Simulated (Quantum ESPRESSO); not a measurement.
# Bands by layer and vacuum level of bilayer T-CdBr2, part 2 of 3

How far below the vacuum do the levels of bilayer T-CdBr2 lie, and where along the normal do they sit? Spin–orbit coupling is left out of the bands unless a step names it.

Quantum ESPRESSO 7.5; DFT, PBEsol, plane waves, ultrasoft GBRV pseudopotentials, scalar-relativistic.

So far, gap on the k-mesh (eV): step 2 (relaxing the atoms) 3.04.

## Step 3: Self-consistent run

The self-consistent run comes first.

scf.in reads:

```
&control
  calculation = 'scf'
  prefix = 'pes'
  outdir = './tmp'
  pseudo_dir = './pp'
  tprnfor = .true.
/
&system
  ibrav = 0
  nat = 6
  ntyp = 2
  ecutwfc = 40.0
  ecutrho = 200.0
  occupations = 'smearing'
  nbnd = 37
  smearing = 'fd'
  degauss = 0.00147
/
&electrons
  conv_thr = 3.6e-08
  mixing_beta = 0.3
  electron_maxstep = 120
  mixing_mode = 'local-TF'
/
ATOMIC_SPECIES
Br 79.9040 br_pbesol_v1.4.uspp.F.UPF
Cd 112.4140 cd_pbesol_v1.uspp.F.UPF
CELL_PARAMETERS angstrom
 3.949999880 0.000000000 0.000000000
 -1.974999940 3.420798650 0.000000000
 0.000000000 0.000000000 24.334997310
ATOMIC_POSITIONS crystal
Br 0.000000000 0.000000000 0.691929200
Cd 0.333333330 0.666666670 0.627701990
Br 0.666666670 0.333333330 0.563710510
Br 0.333333330 0.666666670 0.436289490
Cd 0.666666670 0.333333330 0.372298010
Br 0.000000000 0.000000000 0.308070800
K_POINTS automatic
12 12 1 0 0 0
```

On the command line:

```bash
$ OMP_NUM_THREADS=1 mpirun -n 4 pw.x -nk 4 -in scf.in > scf.out
```

The log of the run:

```text
[banner, memory and clock lines left out]
Program PWSCF v.7.5 starts

          URL

     Message from routine setup:
     using ibrav=0 with symmetry is DISCOURAGED, use correct ibrav instead

     G-vector sticks info

     bravais-lattice index     =            0
     lattice parameter (alat)  =       7.4644  a.u.
     unit-cell volume          =    2218.9755 (a.u.)^3
     number of atoms/cell      =            6
     number of atomic types    =            2
     number of electrons       =        52.00
     number of Kohn-Sham states=           37
     kinetic-energy cutoff     =      40.0000  Ry
     charge density cutoff     =     200.0000  Ry
     scf convergence threshold =      3.6E-08
     mixing beta               =       0.3000
     number of iterations used =            8  local-TF  mixing
     Exchange-correlation= SLA  PW   PSX  PSC
                           (   1   4  10   8   0   0   0)

     celldm(1)=   7.464418  celldm(2)=   0.000000  celldm(3)=   0.000000
     celldm(4)=   0.000000  celldm(5)=   0.000000  celldm(6)=   0.000000

     crystal axes: (cart. coord. in units of alat)
               a(1) = (   1.000000   0.000000   0.000000 )
               a(2) = (  -0.500000   0.866025   0.000000 )
               a(3) = (   0.000000   0.000000   6.160759 )

     reciprocal axes: (cart. coord. in units 2 pi/alat)
               b(1) = (  1.000000  0.577351 -0.000000 )
               b(2) = (  0.000000  1.154701  0.000000 )
               b(3) = (  0.000000 -0.000000  0.162318 )

     PseudoPot. # 1 for Br read from file:
     ./pp/br_pbesol_v1.4.uspp.F.UPF
     Pseudo is Ultrasoft + core correction, Zval =  7.0
     Generated by new atomic code, or converted to UPF format
     Using radial grid of  879 points,  6 beta functions with:
                l(1) =   0
                l(2) =   0
                l(3) =   1
                l(4) =   1
                l(5) =   2
                l(6) =   2
     Q(r) pseudized with  8 coefficients,  rinner =    1.200   1.200   1.200
                                                       1.200   1.200

     PseudoPot. # 2 for Cd read from file:
     ./pp/cd_pbesol_v1.uspp.F.UPF
     Pseudo is Ultrasoft + core correction, Zval = 12.0
     Generated by new atomic code, or converted to UPF format
     Using radial grid of  889 points,  6 beta functions with:
                l(1) =   0
                l(2) =   0
                l(3) =   1
                l(4) =   1
                l(5) =   2
                l(6) =   2
     Q(r) pseudized with  6 coefficients,  rinner =    1.000   1.000   1.000
                                                       1.000   1.000

     atomic species   valence    mass     pseudopotential
     Br                7.00    79.90400     Br( 1.00)
     Cd               12.00   112.41400     Cd( 1.00)

     12 Sym. Ops., with inversion, found

   Cartesian axes

     site n.     atom                  positions (alat units)
         1        Br     tau(   1) = (   0.0000000   0.0000000   4.2628090  )
         2        Cd     tau(   2) = (  -0.0000000   0.5773500   3.8671207  )
         3        Br     tau(   3) = (   0.5000000   0.2886750   3.4728846  )
         4        Br     tau(   4) = (  -0.0000000   0.5773500   2.6878744  )
         5        Cd     tau(   5) = (   0.5000000   0.2886750   2.2936383  )
         6        Br     tau(   6) = (   0.0000000   0.0000000   1.8979500  )

     number of k points=    19  Fermi-Dirac smearing, width (Ry)=  0.0015
                       cart. coord. in units 2pi/alat
        k(    1) = (   0.0000000   0.0000000   0.0000000), wk =   0.0138889
        k(    2) = (   0.0000000   0.0962251   0.0000000), wk =   0.0833333
        k(    3) = (   0.0000000   0.1924502   0.0000000), wk =   0.0833333
        k(    4) = (   0.0000000   0.2886753   0.0000000), wk =   0.0833333
        k(    5) = (   0.0000000   0.3849004   0.0000000), wk =   0.0833333
        k(    6) = (   0.0000000   0.4811254   0.0000000), wk =   0.0833333
        k(    7) = (   0.0000000  -0.5773505   0.0000000), wk =   0.0416667
        k(    8) = (   0.0833333   0.1443376   0.0000000), wk =   0.0833333
        k(    9) = (   0.0833333   0.2405627   0.0000000), wk =   0.1666667
        k(   10) = (   0.0833333   0.3367878   0.0000000), wk =   0.1666667
        k(   11) = (   0.0833333   0.4330129   0.0000000), wk =   0.1666667
        k(   12) = (   0.0833333   0.5292380   0.0000000), wk =   0.1666667
        k(   13) = (   0.1666667   0.2886753   0.0000000), wk =   0.0833333
        k(   14) = (   0.1666667   0.3849004   0.0000000), wk =   0.1666667
        k(   15) = (   0.1666667   0.4811254   0.0000000), wk =   0.1666667
        k(   16) = (   0.1666667   0.5773505   0.0000000), wk =   0.0833333
        k(   17) = (   0.2500000   0.4330129   0.0000000), wk =   0.0833333
        k(   18) = (   0.2500000   0.5292380   0.0000000), wk =   0.1666667
        k(   19) = (   0.3333333   0.5773505   0.0000000), wk =   0.0277778

     Dense  grid:   106059 G-vectors     FFT dimensions: (  36,  36, 216)

     Smooth grid:    75569 G-vectors     FFT dimensions: (  32,  32, 192)

     Check: negative core charge=   -0.000001

     Initial potential from superposition of free atoms

     starting charge      50.9998, renormalised to      52.0000

     negative rho (up, down):  4.823E-02 0.000E+00
     Starting wfcs are   34 randomized atomic wfcs +    3 random wfcs

     per-process dynamical memory:   100.3 Mb

     Self-consistent Calculation

     iteration #  1     ecut=    40.00 Ry     beta= 0.30
     Davidson diagonalization with overlap
     ethr =  1.00E-02,  avg # of iterations =  6.4

     Threshold (ethr) on eigenvalues was too large:
     Diagonalizing with lowered threshold

     Davidson diagonalization with overlap
     ethr =  8.95E-05,  avg # of iterations = 15.3

     negative rho (up, down):  4.737E-02 0.000E+00

     total energy              =    -391.39965450 Ry
     estimated scf accuracy    <       0.05456047 Ry

     iteration #  2     ecut=    40.00 Ry     beta= 0.30
     Davidson diagonalization with overlap
     ethr =  1.05E-04,  avg # of iterations =  1.0

     negative rho (up, down):  4.585E-02 0.000E+00

     total energy              =    -391.38332298 Ry
     estimated scf accuracy    <       0.03545199 Ry

     iteration #  3     ecut=    40.00 Ry     beta= 0.30
     Davidson diagonalization with overlap
     ethr =  6.82E-05,  avg # of iterations =  2.0

     negative rho (up, down):  4.789E-02 0.000E+00

     total energy              =    -391.38885382 Ry
[...]
iteration #  9     ecut=    40.00 Ry     beta= 0.30
     Davidson diagonalization with overlap
     ethr =  1.49E-08,  avg # of iterations =  5.1

     negative rho (up, down):  4.841E-02 0.000E+00

     total energy              =    -391.38982124 Ry
     estimated scf accuracy    <       0.00000318 Ry

     iteration # 10     ecut=    40.00 Ry     beta= 0.30
     Davidson diagonalization with overlap
     ethr =  6.11E-09,  avg # of iterations =  3.1

     negative rho (up, down):  4.849E-02 0.000E+00

     total energy              =    -391.38982054 Ry
     estimated scf accuracy    <       0.00000217 Ry

     iteration # 11     ecut=    40.00 Ry     beta= 0.30
     Davidson diagonalization with overlap
     ethr =  4.18E-09,  avg # of iterations =  3.6

     negative rho (up, down):  4.858E-02 0.000E+00

     total energy              =    -391.38982194 Ry
     estimated scf accuracy    <       0.00000099 Ry

     iteration # 12     ecut=    40.00 Ry     beta= 0.30
     Davidson diagonalization with overlap
     ethr =  1.90E-09,  avg # of iterations =  5.1

     negative rho (up, down):  4.854E-02 0.000E+00

     total energy              =    -391.38982225 Ry
     estimated scf accuracy    <       0.00000469 Ry

     iteration # 13     ecut=    40.00 Ry     beta= 0.30
     Davidson diagonalization with overlap
     ethr =  1.90E-09,  avg # of iterations =  1.3

     negative rho (up, down):  4.857E-02 0.000E+00

     total energy              =    -391.38982092 Ry
     estimated scf accuracy    <       0.00000365 Ry

     iteration # 14     ecut=    40.00 Ry     beta= 0.30
     Davidson diagonalization with overlap
     ethr =  1.90E-09,  avg # of iterations =  2.8

     negative rho (up, down):  4.855E-02 0.000E+00

     total energy              =    -391.38982096 Ry
     estimated scf accuracy    <       0.00000080 Ry

     iteration # 15     ecut=    40.00 Ry     beta= 0.30
     Davidson diagonalization with overlap
     ethr =  1.54E-09,  avg # of iterations =  2.8

     negative rho (up, down):  4.854E-02 0.000E+00

     total energy              =    -391.38982102 Ry
     estimated scf accuracy    <       0.00000019 Ry

     iteration # 16     ecut=    40.00 Ry     beta= 0.30
     Davidson diagonalization with overlap
     ethr =  3.62E-10,  avg # of iterations =  5.1

     negative rho (up, down):  4.853E-02 0.000E+00

     End of self-consistent calculation

          k = 0.0000 0.0000 0.0000 (  9483 PWs)   bands (ev):

   -15.4965 -15.4004 -15.0156 -14.9177  -8.5435  -8.5435  -8.5423  -8.5423
    -8.4048  -8.3848  -8.2124  -8.2124  -8.2122  -8.2122  -5.0152  -4.6798
    -2.8009  -2.1494  -2.1494  -2.1201  -2.0698  -2.0698  -1.6607  -1.6607
    -1.5950  -1.5950   1.4471   2.1209   3.6209   3.6304   5.0122   5.3146
     6.0895   6.4271   6.4271   6.5654   6.5654

          k = 0.0000 0.0962 0.0000 (  9499 PWs)   bands (ev):

   -15.4664 -15.3720 -15.0068 -14.9125  -8.5327  -8.5314  -8.5303  -8.5278
    -8.3893  -8.3707  -8.2180  -8.2179  -8.2130  -8.2127  -5.0020  -4.7074
    -2.7960  -2.3989  -2.3142  -2.2242  -2.1391  -2.0620  -1.8504  -1.7858
    -1.6756  -1.6004   1.7192   2.2882   3.9058   3.9311   5.0815   5.3454
     5.9372   6.2537   6.3493   6.5476   6.6766

          k = 0.0000 0.1925 0.0000 (  9533 PWs)   bands (ev):

   -15.3820 -15.2927 -14.9828 -14.8989  -8.5065  -8.5050  -8.4960  -8.4845
    -8.3458  -8.3313  -8.2334  -8.2325  -8.2099  -8.2096  -4.9746  -4.8006
    -3.0652  -2.8496  -2.5458  -2.4193  -2.4013  -2.3234  -2.2632  -1.8882
    -1.7145  -1.6177   2.2696   2.5879   4.4014   4.5575   5.2314   5.4053
     5.6513   6.1040   6.4677   6.8405   6.9157

          k = 0.0000 0.2887 0.0000 (  9523 PWs)   bands (ev):

   -15.2601 -15.1798 -14.9501 -14.8824  -8.4813  -8.4795  -8.4498  -8.4317
    -8.2803  -8.2701  -8.2524  -8.2480  -8.1922  -8.1919  -4.9789  -4.9621
    -3.6334  -3.4133  -2.9502  -2.6696  -2.6383  -2.5648  -2.3941  -1.8438
    -1.7639  -1.6441   2.6016   2.6656   4.3344   4.7556   5.6913   5.8359
     6.0670   6.3589   6.8032   7.0585   7.1249

          k = 0.0000 0.3849 0.0000 (  9509 PWs)   bands (ev):

[...]
6.6360   6.7040   6.8880   7.0153   7.2520

          k = 0.0000 0.4811 0.0000 (  9457 PWs)   bands (ev):

[...]
6.7647   6.8412   6.9142   7.2581   7.2892

          k = 0.0000-0.5774 0.0000 (  9426 PWs)   bands (ev):

[...]
6.6222   6.7400   6.8690   7.2464   7.9663

          k = 0.0833 0.1443 0.0000 (  9519 PWs)   bands (ev):

[...]
5.6166   6.1124   6.3276   6.7564   6.8512

          k = 0.0833 0.2406 0.0000 (  9526 PWs)   bands (ev):

[...]
5.7407   6.1957   6.4242   6.9472   7.0596

          k = 0.0833 0.3368 0.0000 (  9495 PWs)   bands (ev):

[...]
6.2427   6.5115   6.6419   7.0322   7.0661

          k = 0.0833 0.4330 0.0000 (  9490 PWs)   bands (ev):

[...]
6.6724   6.8283   6.8568   6.9553   7.1853

          k = 0.0833 0.5292 0.0000 (  9451 PWs)   bands (ev):

[...]
6.7039   6.7988   6.8989   7.0348   7.7397

          k = 0.1667 0.2887 0.0000 (  9497 PWs)   bands (ev):

[...]
6.1284   6.3058   6.4535   6.9992   7.2112

          k = 0.1667 0.3849 0.0000 (  9477 PWs)   bands (ev):

[...]
6.5109   6.7089   6.7651   7.1263   7.2586

          k = 0.1667 0.4811 0.0000 (  9438 PWs)   bands (ev):

[...]
6.5288   7.0088   7.1214   7.1426   7.5531

          k = 0.1667 0.5774 0.0000 (  9440 PWs)   bands (ev):

[...]
6.4428   7.0582   7.0851   7.1880   8.0122

          k = 0.2500 0.4330 0.0000 (  9440 PWs)   bands (ev):

[...]
6.8802   6.9698   7.2351   7.5841   7.6188

          k = 0.2500 0.5292 0.0000 (  9442 PWs)   bands (ev):

   -14.9281 -14.8964 -14.8673 -14.8648  -8.3899  -8.3837  -8.3232  -8.3209
    -8.2390  -8.2254  -8.1911  -8.1866  -8.1523  -8.1459  -5.2499  -5.1635
    -4.2345  -4.0971  -3.8193  -3.7742  -3.5018  -3.2777  -2.3188  -2.1505
    -2.0244  -1.8927   2.6885   2.8544   5.3887   5.4725   5.8672   6.1298
     6.9729   7.3151   7.5282   7.6150   7.9391

          k = 0.3333 0.5774 0.0000 (  9420 PWs)   bands (ev):

   -14.8981 -14.8981 -14.8592 -14.8592  -8.3390  -8.3317  -8.3315  -8.3315
    -8.2102  -8.2102  -8.2083  -8.2083  -8.1746  -8.1746  -5.1971  -5.1971
    -4.0521  -3.9882  -3.9882  -3.8575  -3.6104  -3.6104  -2.2034  -2.1068
    -2.1068  -2.0095   2.8276   2.8276   5.4066   5.7354   5.7354   6.1039
     7.5053   7.5053   7.7081   7.8413   7.8416

     the Fermi energy is    -0.7535 ev

!    total energy              =    -391.38982114 Ry
     estimated scf accuracy    <          4.5E-09 Ry
     smearing contrib. (-TS)   =       0.00000000 Ry
     internal energy E=F+TS    =    -391.38982114 Ry

     The total energy is F=E-TS. E is the sum of the following terms:
     one-electron contribution =   -1584.78063734 Ry
     hartree contribution      =     815.78832361 Ry
     xc contribution           =    -156.86960178 Ry
     ewald contribution        =     534.47209437 Ry

     convergence has been achieved in  16 iterations

     negative rho (up, down):  4.853E-02 0.000E+00

     Forces acting on atoms (cartesian axes, Ry/au):

     atom    1 type  1   force =     0.00000000    0.00000000    0.00176201
     atom    2 type  2   force =    -0.00000000   -0.00000000    0.00112079
     atom    3 type  1   force =     0.00000000   -0.00000000   -0.00039629
     atom    4 type  1   force =     0.00000000   -0.00000000    0.00039629
     atom    5 type  2   force =     0.00000000   -0.00000000   -0.00112079
     atom    6 type  1   force =    -0.00000000   -0.00000000   -0.00176201

     Total force =     0.003006     Total SCF correction =     0.000102

     XML data file, charge density, pseudopotentials, collected wavefunctions

                                        0.00s GPU  (     515 calls)
```

Elapsed: 3.5 min, on 4 MPI ranks of Intel Xeon at 2.50GHz (Skylake/Cascade Lake), shared host.

Numbers from this step:

```yaml
free_energy: -5325.1298 eV
fermi_energy: -0.7535 eV
```

## Step 4: Planar potential and vacuum level

pp.x writes the bare plus Hartree potential and average.x takes its planar mean, whose flat part in the vacuum is the vacuum level.

pp.in reads:

```
&inputpp
  prefix = 'pes'
  outdir = './tmp'
  filplot = 'v.dat'
  plot_num = 11
/
```

average.in reads:

```
1
v.dat
1.0
400
3
3.779
```

On the command line:

```bash
$ OMP_NUM_THREADS=1 pp.x -in pp.in > pp.out
$ OMP_NUM_THREADS=1 average.x < average.in > average.out
```

The log of the run:

```text
[banner, memory and clock lines left out]
Program POST-PROC v.7.5 starts

          URL

     ./tmp/pes.save/

     IMPORTANT: XC functional enforced from input :
     Exchange-correlation= PBESOL
                           (   1   4  10   8   0   0   0)
     Any further DFT definition will be discarded
     Please, verify this is what you really want

     G-vector sticks info

     Check: negative core charge=   -0.000001

     negative rho (up, down):  4.853E-02 0.000E+00

     Calling punch_plot, plot_num =  11
     Writing data to file  v.dat
     Message from routine chdens:
     namelist plot not found or invalid, exiting
```

Elapsed: 6.9 s, on 1 MPI rank.

Numbers from this step:

| Quantity | Value |
| --- | --- |
| ionisation potential, upper face | 7.129 eV |
| upper vacuum level less the lowest empty level (Kohn–Sham affinity) | 4.087 eV |
| ionisation potential, lower face | 7.129 eV |

The planar mean, electrostatic potential oscillates, so the rows of the table below give means over windows of 2.5 Å about each position, cut where the curve ends. Its maxima inside the range that stand out by 2 % of the span (Å: eV): 7.5: 8.82, 10.6: 8.77, 12.2: 6.57, 13.7: 8.77, 16.9: 8.82. Its minima: 6.9: 1.63, 9.1: -4.72, 11.2: 1.63, 13.1: 1.63, 15.3: -4.72, 17.4: 1.63.

From the valence-band maximum. The planar mean, electrostatic potential by z; means over each step:

```csv
z (Å),"planar mean, electrostatic potential (eV)"
0.0,7.13
2.5,7.13
5.0,7.03
7.5,2.80
10.0,0.535
12.5,5.22
15.0,-1.36
17.5,5.15
20.0,7.12
22.5,7.13
```

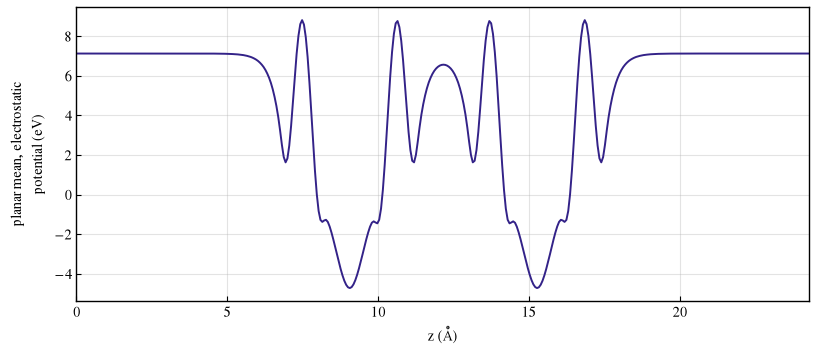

Planar mean, electrostatic potential, plotted against z.

[end of part 2 of 3]

[Logs are printed without paths, hosts, clocks, repeated set-up lines and the standing remarks that a program may print on its own settings, such as how far it seeks lower states.]

[Hosts, paths, dates, database ids (printed as entryN), source tags and the programs' standing remarks are cut or masked in the printed files.]

[Maps of the electrostatic potential energy from the unnamed code leave out the sawtooth potential of an applied field or a dipole correction, so their vacuum need not be flat; work functions include it.]
